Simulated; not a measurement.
# MgO: thermal expansion from first principles

Periclase (MgO), cubic, space group Fm3̄m (No. 225), with a = 4.214 Å. Computed with PBEsol phonons in the quasi-harmonic approximation.

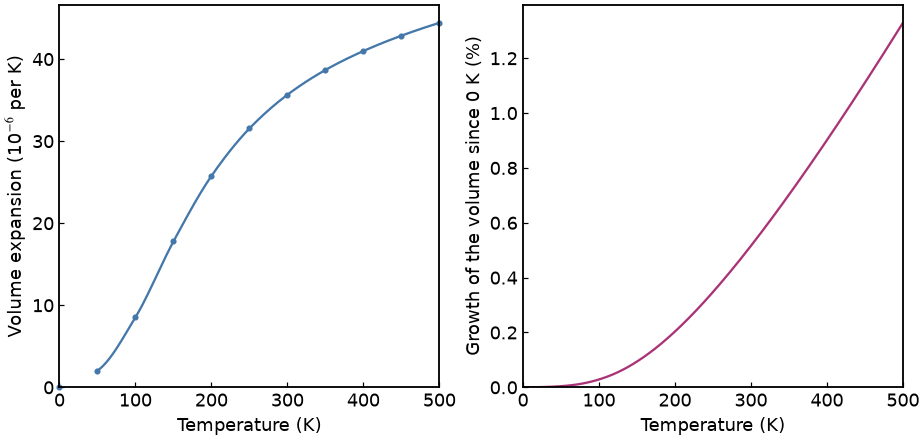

At 300 K the volume grows by 35.6 × 10⁻⁶ per kelvin, which is 11.9 × 10⁻⁶ for a length. From 0 to 500 K the volume grows by 1.33 % in all. The quasi-harmonic approximation behind this lets the phonons depend on the volume and on nothing else, which fails near melting.

Measured cost of this study's runs, whether or not they are used above (unnamed code, PBEsol, MgO, 2 atoms), all on 4 threads of Arm Neoverse V1, shared host:

| run | k-mesh | cutoff | q-mesh | wall time |
| --- | --- | --- | --- | --- |
| SCF | 8×8×8 | 420 eV | – | 0.33 s |
| cell relaxation | 10×10×10 | 420 eV | – | 1.4 s |
| cell relaxation | 12×12×12 | 420 eV | – | 1.2 s |
| DFPT phonons and thermal expansion | 12×12×12 | 487.2 eV | 4×4×4 | 11 min |
